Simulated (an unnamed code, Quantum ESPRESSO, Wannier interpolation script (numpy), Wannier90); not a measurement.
# GaSb: intrinsic spin Hall effect, part 2 of 2

Aim: the intrinsic spin Hall conductivity of GaSb and its change with filling.

Quantum ESPRESSO and Wannier90; PBE, plane waves, spinors with spin–orbit coupling; Wannier interpolation.

So far. Step 2 (SCF on spinors): The run, held to time reversal, converged; its Fermi energy lies at 8.59 eV on this program's zero.

The database entry behind the starting cell differs from later determinations by our own check (about 0.4 % long), so it need not match the best structure at ambient conditions.

## (7) Check of the interpolation

Level of this step: PBE plane-wave DFT on spinors with spin-orbit coupling, PseudoDojo norm-conserving fully relativistic potentials; Wannier interpolation (Wannier90).

Before any sum the model is held against the path.

File w.win:

```
(the same file with)
geninterp = true
```

Run with:

```sh
> OMP_NUM_THREADS=1 postw90.x w > geninterp.out
```

The log of the run:

```text
[excerpt: banners, tables of k-points and intermediate centres left out]
                                    SYSTEM
                                    ------
                              Lattice Vectors (Ang)
                    a_1     0.000000   3.059000   3.059000
                    a_2     3.059000   0.000000   3.059000
                    a_3     3.059000   3.059000   0.000000
                   Unit Cell Volume:      57.24907  (Ang^3)
                        Reciprocal-Space Vectors (Ang^-1)
                    b_1    -1.027000   1.027000   1.027000
                    b_2     1.027000  -1.027000   1.027000
                    b_3     1.027000   1.027000  -1.027000
 *----------------------------------------------------------------------------*
 |   Site       Fractional Coordinate          Cartesian Coordinate (Ang)     |
 +----------------------------------------------------------------------------+
 | ga   1   0.00000   0.00000   0.00000   |    0.00000   0.00000   0.00000    |
 | sb   1   0.25000   0.25000   0.25000   |    1.52950   1.52950   1.52950    |
 *----------------------------------------------------------------------------*
 *-------------------------------- POSTW90 -----------------------------------*
 |  Number of Wannier Functions               :                16             |
 |  Number of electrons per state             :                 1             |
 |  Scissor shift applied to conduction bands :             0.000             |
 |  Number of valence bands                   :       not defined             |
 |  Fermi energy (eV)                         :             0.000             |
 |  Output verbosity (1=low, 5=high)          :                 1             |
 |  Timing Level (1=low, 5=high)              :                 1             |
[... cut ...]
 |  Global interpolation k-points defined     :                 F             |
 *----------------------------------------------------------------------------*
 *----------------------------------------------------------------------------*
 *------------------------Generic Band Interpolation--------------------------*
 |  Compute Properties at given k-points      :                 T             |
 |  Calculate band gradients                  :                 F             |
 |  Write data into a single file             :                 T             |
 *----------------------------------------------------------------------------*
 *---------------------------------- K-MESH ----------------------------------*
 +----------------------------------------------------------------------------+
 |                    Distance to Nearest-Neighbour Shells                    |
 |                    ------------------------------------                    |
 |          Shell             Distance (Ang^-1)          Multiplicity         |
 |          -----             -----------------          ------------         |
 +----------------------------------------------------------------------------+
 | The b-vectors are chosen automatically                                     |
 | The following shells are used:                       1                     |
 +----------------------------------------------------------------------------+
 |                        Shell   # Nearest-Neighbours                        |
 |                        -----   --------------------                        |
 |                          1               8                                 |
 +----------------------------------------------------------------------------+
 | Completeness relation is fully satisfied [Eq. (B1), PRB 56, 12847 (1997)]  |
 +----------------------------------------------------------------------------+
 |                  b_k Vectors (Ang^-1) and Weights (Ang^2)                  |
 |                  ----------------------------------------                  |
 |            No.         b_k(x)      b_k(y)      b_k(z)        w_b           |
 |            ---        --------------------------------     --------        |
 +----------------------------------------------------------------------------+
 |                           b_k Directions (Ang^-1)                          |
 |                           -----------------------                          |
 |            No.           x           y           z                         |
 |            ---        --------------------------------                     |
 +----------------------------------------------------------------------------+
 Reading restart information from file w.chk :
 written on   at 19:31:24 ... done
 *---------------------------------------------------------------------------*
 |                      Generic Band Interpolation routines                  |
 *---------------------------------------------------------------------------*
 |                                All done.                                  |
 *---------------------------------------------------------------------------*
 *===========================================================================*
 *===========================================================================*
 All done: postw90 exiting
```

Wannier model against the run's bands. Electronic bands along the path, in eV, zero at the Fermi level; # counts the bands kept:

| point | #3 | #4 | #5 | #6 | #7 | #8 | #9 | #10 |
| --- | --- | --- | --- | --- | --- | --- | --- | --- |
| Γ | -0.17 | -0.17 | 0.01 | 0.01 | 0.01 | 0.01 | 2.41 | 2.41 |
| X | -2.93 | -2.93 | -2.68 | -2.68 | 0.69 | 0.69 | 1.03 | 1.03 |
| U | -3.80 | -3.58 | -2.47 | -2.44 | 0.84 | 0.89 | 3.62 | 3.77 |
| K | -3.80 | -3.58 | -2.47 | -2.44 | 0.84 | 0.89 | 3.62 | 3.77 |
| Γ | -0.17 | -0.17 | 0.01 | 0.01 | 0.01 | 0.01 | 2.41 | 2.41 |
| L | -1.59 | -1.59 | -1.18 | -1.18 | 0.19 | 0.19 | 3.49 | 3.49 |

The same for DFT:

| point | #3 | #4 | #5 | #6 | #7 | #8 | #9 | #10 |
| --- | --- | --- | --- | --- | --- | --- | --- | --- |
| Γ | -0.17 | -0.17 | 0.01 | 0.01 | 0.01 | 0.01 | 2.41 | 2.41 |
| X | -2.93 | -2.93 | -2.68 | -2.68 | 0.69 | 0.69 | 1.03 | 1.03 |
| U | -3.95 | -3.75 | -2.42 | -2.40 | 1.17 | 1.20 | 3.59 | 3.72 |
| K | -3.95 | -3.75 | -2.42 | -2.40 | 1.17 | 1.20 | 3.59 | 3.72 |
| Γ | -0.17 | -0.17 | 0.01 | 0.01 | 0.01 | 0.01 | 2.41 | 2.41 |
| L | -1.59 | -1.59 | -1.18 | -1.18 | 0.19 | 0.19 | 3.47 | 3.47 |

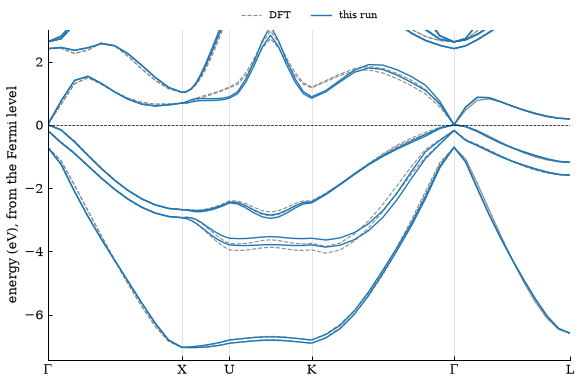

Electronic bands along the path; dashed: DFT.

Read from the output:

| Quantity | Value |
| --- | --- |
| miss along the path near the Fermi energy, r.m.s. | 0.096 eV |
| miss along the path near the Fermi energy, largest | 0.3273 eV |

## (8) Interpolation on dense meshes

The spin Berry curvature peaks sharply where spin–orbit coupling splits states near the Fermi energy, so the sum is repeated on finer meshes, and a temperature smooths the occupation step.

A script takes Wannier90's subspace and gauge as they are, with no iterations of its own, and reads the exact spin matrices. Pairs of states closer than 0.02 eV are damped in the spin and orbital sums (the key broadening serves the optics alone). Meshes are rounded to multiples of the Wannier mesh, and the results are averaged over the point group, which imposes its zeros and equalities. 

File berry.in:

```
seed = w
model = wannier90
reduce_mesh = true
fermi_energy = 8.58517
temperature = 100
threads = 2
electrons = 8
meshes = 28 28 28  60 60 60  88 88 88
outer_window = -3.31 17.89
frozen_window = -3.31 11.11
broadening = 0.05
plane = -0.5 -0.0 -0.5  1 0 0  0 0 1
plane_points = 61
node_window = 0.2
node_mesh = 14
```

Run with:

```sh
> python berry.py berry.in
```

The log of the run:

```text
Wannier interpolation of Berry-phase quantities

 bands 26, functions 16, k-points 64 (4 4 4), neighbours 8
 states in the outer window: 16 to 22; frozen: 8 to 12
 subspace: Omega_I = 30.3831 A^2 [...]; least singular value of the projections 2.97e-01; [...]; share on the trial orbitals 0.9765
 total spread 46.7029 A^2
   n      centre (A)                     spread (A^2)
   1    0.0000    0.0000    0.0000     1.7678
   2    0.0000    0.0000    0.0000     1.7678
   3    0.0000    0.0000    0.0000     3.5598
   4    0.0000    0.0000    0.0000     3.5598
   5    0.0000    0.0000    0.0000     3.5601
   6    0.0000    0.0000    0.0000     3.5601
[...]
sums are averaged over 48 operations of the point group (24 with time reversal)
 Fermi level of the model for 8 electrons at 100 K: 8.6077 eV (+22 meV from the typed one)
 model ready after 1 s

 anomalous Hall conductivity at the Fermi level (S/cm)
   mesh            T = 0: yz          zx          xy    |  T: yz          zx          xy       seconds   points summed
   28   28   28          0.0         0.0         0.0  |         0.0         0.0         0.0       6.0     21952
   60   60   60          0.0         0.0         0.0  |         0.0         0.0         0.0       2.2      7680
   88   88   88          0.0         0.0         0.0  |         0.0         0.0         0.0       5.7     20992
 mesh 28 28 28: spin Hall z:xy x:yz y:zx       0.9       0.9       0.9; orbital   -1124.3   -1124.3   -1124.3; Nernst   0.000   0.000   0.000
 mesh 60 60 60: spin Hall z:xy x:yz y:zx       1.8       1.8       1.8; orbital   -1121.9   -1121.9   -1121.9; Nernst   0.000   0.000   0.000
 mesh 88 88 88: spin Hall z:xy x:yz y:zx      -0.1      -0.1      -0.1; orbital   -1126.5   -1126.5   -1126.5; Nernst   0.000   0.000   0.000
 largest part removed by the averaging on the shifted mesh 28 28 28 (noise of model and mesh): ahc 1, shc 9, ohc 10

 at the Fermi level, T = 100 K: states below 8.000, density of states 0.001 /eV a cell
[...]
plasma energies xx yy zz (eV):    0.029    0.029    0.029
[...]
spin Hall conductivity ((hbar/e) S/cm); rows current, columns field
   x         0.0        0.0        0.0
             0.0        0.0       -0.1
             0.0        0.1        0.0
   y         0.0        0.0        0.1
             0.0        0.0        0.0
            -0.1        0.0        0.0
   z         0.0       -0.1        0.0
             0.1        0.0        0.0
             0.0        0.0        0.0
 orbital (atom-centred) Hall conductivity ((hbar/e) S/cm); rows current, columns field
   x         0.0        0.0        0.0
             0.0        0.0    -1126.5
             0.0     1126.5        0.0
   y         0.0        0.0     1126.5
             0.0        0.0        0.0
         -1126.5        0.0        0.0
   z         0.0    -1126.5        0.0
          1126.5        0.0        0.0
             0.0        0.0        0.0
[...]
curvature map on 61 x 61 points: largest |Omega| x y z (A^2)       37.8        0.0       37.9

 touching points of neighbouring bands within 0.2 eV: 7 found (0 s; the search isn't exhaustive)
    k (fractional)              lower band  E-EF (eV)  Chern number
   0.0205   0.0090   0.0090        7      -0.026 line or unresolved
   0.0792   0.0830   0.0831        7      -0.167 line or unresolved
  -0.0510  -0.0591  -0.0591        7      -0.097 line or unresolved
  -0.4780   0.0000   0.0000        9       0.171 line or unresolved
   0.0000  -0.4779   0.0000        9       0.171 line or unresolved
   0.0000   0.0000  -0.4762        9       0.172 line or unresolved
   0.0000   0.0000   0.0000        8      -0.016 line or unresolved

 done after 16 s
```

Wall time 17 s (2 threads); peak memory 0.12 GiB.

The model misses the run's bands near the Fermi energy by more than 50 meV r.m.s. or 400 meV, so its sums are not taken as properties.

Numbers from this step:

```yaml
least_singular_value_of_the_projections: 0.2966
miss_along_the_path_near_the_fermi_energy_r_m_s: 0.096 eV
miss_along_the_path_near_the_fermi_energy_largest: 0.3273 eV
```

## (9) Spin Hall conductivity by postw90

postw90 gives one component by its own formula, as a check of size and sign.

File w.win:

```
(the same file with)
berry = true
berry_task = shc
shc_method = qiao
berry_kmesh = 28 28 28
shc_alpha = 1
shc_beta = 2
shc_gamma = 3
kubo_adpt_smr = false
kubo_smr_fixed_en_width = 0.05
fermi_energy_min = 7.5852
fermi_energy_max = 9.5852
fermi_energy_step = 0.1
```

Run with:

```sh
> OMP_NUM_THREADS=1 mpirun -n 2 postw90.x w > shc.out
```

The log of the run:

```text
[excerpt: banners, tables of k-points and intermediate centres left out]
                                    SYSTEM
                                    ------
                              Lattice Vectors (Ang)
                    a_1     0.000000   3.059000   3.059000
                    a_2     3.059000   0.000000   3.059000
                    a_3     3.059000   3.059000   0.000000
                   Unit Cell Volume:      57.24907  (Ang^3)
                        Reciprocal-Space Vectors (Ang^-1)
                    b_1    -1.027000   1.027000   1.027000
                    b_2     1.027000  -1.027000   1.027000
                    b_3     1.027000   1.027000  -1.027000
 *----------------------------------------------------------------------------*
 |   Site       Fractional Coordinate          Cartesian Coordinate (Ang)     |
 +----------------------------------------------------------------------------+
 | ga   1   0.00000   0.00000   0.00000   |    0.00000   0.00000   0.00000    |
 | sb   1   0.25000   0.25000   0.25000   |    1.52950   1.52950   1.52950    |
 *----------------------------------------------------------------------------*
 *-------------------------------- POSTW90 -----------------------------------*
 |  Number of Wannier Functions               :                16             |
 |  Number of electrons per state             :                 1             |
 |  Scissor shift applied to conduction bands :             0.000             |
 |  Number of valence bands                   :       not defined             |
 |  Fermi energy     :      21 steps from    7.585 to    9.585 eV             |
 |  Output verbosity (1=low, 5=high)          :                 1             |
 |  Timing Level (1=low, 5=high)              :                 1             |
[... cut ...]
 +----------------------------------------------------------------------------+
 | Completeness relation is fully satisfied [Eq. (B1), PRB 56, 12847 (1997)]  |
 +----------------------------------------------------------------------------+
 |                  b_k Vectors (Ang^-1) and Weights (Ang^2)                  |
 |                  ----------------------------------------                  |
 |            No.         b_k(x)      b_k(y)      b_k(z)        w_b           |
 |            ---        --------------------------------     --------        |
 +----------------------------------------------------------------------------+
 |                           b_k Directions (Ang^-1)                          |
 |                           -----------------------                          |
 |            No.           x           y           z                         |
 |            ---        --------------------------------                     |
 +----------------------------------------------------------------------------+
 Reading restart information from file w.chk :
 written on   at 19:31:24 ... done
 Reading overlaps from w.mmn in get_AA_R
 Reading spin matrices from w.spn in get_SS_R : Created
 Reading spin matrices from w.spn in get_SHC_R : Created
 Reading overlaps from w.mmn in get_SHC_R
 Properties calculated in module  b e r r y
   * Spin Hall Conductivity
     Qiao's SHC (Phys.Rev.B 98.214402)
     Fermi energy scan
 Calculation started
   k-points       wall      diff
 Interpolation grid: 28 28 28
 Using fixed smearing
       fixed smearing width    0.050 eV
 Output data files related to Spin Hall conductivity:
   * w-shc-fermiscan.dat
 All done: postw90 exiting
```

T = 0 K, mesh [28, 28, 28]. The spin Hall conductivity, z:xy by shift of the Fermi energy, zero at the Fermi energy typed for the model:

| shift of the Fermi energy (eV) | spin Hall conductivity, z:xy ((hbar/e) S/cm) |
| --- | --- |
| -1.000 | 179 |
| -0.900 | 257 |
| -0.800 | 135 |
| -0.700 | 132 |
| -0.600 | 31.3 |
| -0.500 | 156 |
| -0.400 | 286 |
| -0.300 | 300 |
| -0.200 | 306 |
| -0.100 | 333 |
| 0.000 | 422 |
| 0.100 | 388 |
| 0.200 | 389 |
| 0.300 | 466 |
| 0.400 | 352 |
| 0.500 | 272 |
| 0.600 | 418 |
| 0.700 | 533 |
| 0.800 | 73.3 |
| 0.900 | -16.7 |
| 1.000 | -46.2 |

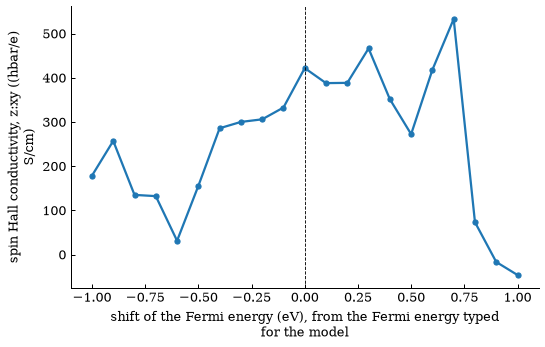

Spin Hall conductivity, z:xy against shift of the Fermi energy.

The scan is centred on the Fermi energy typed for the model. At zero temperature and on this coarse mesh it is a rough check.

## (10) What came out

```json
{
  "Hall conductivities": "none obtained"
}
```

What this shows: No Hall value is taken from this chain: the model missed its limits, as told above.

[Logs and program files are shortened in this print: banners, set-up blocks, solver, clock and traceback lines can be left out without a mark of their own.]

[Logs are printed without paths, hosts, clocks, repeated set-up lines and the standing remarks that a program may print on its own settings, such as how far it seeks lower states.]

[Hosts, paths, dates, database ids (printed as entryN), source tags and the programs' standing remarks are cut or masked in the printed files.]

[Where a cell is said to come from a database of computed structures, the database is the Materials Project.]

[Lattice constants of own cells that a recipe calls measured were typed without a cited source.]

[This study's Quantum ESPRESSO runs used version 7.5.]
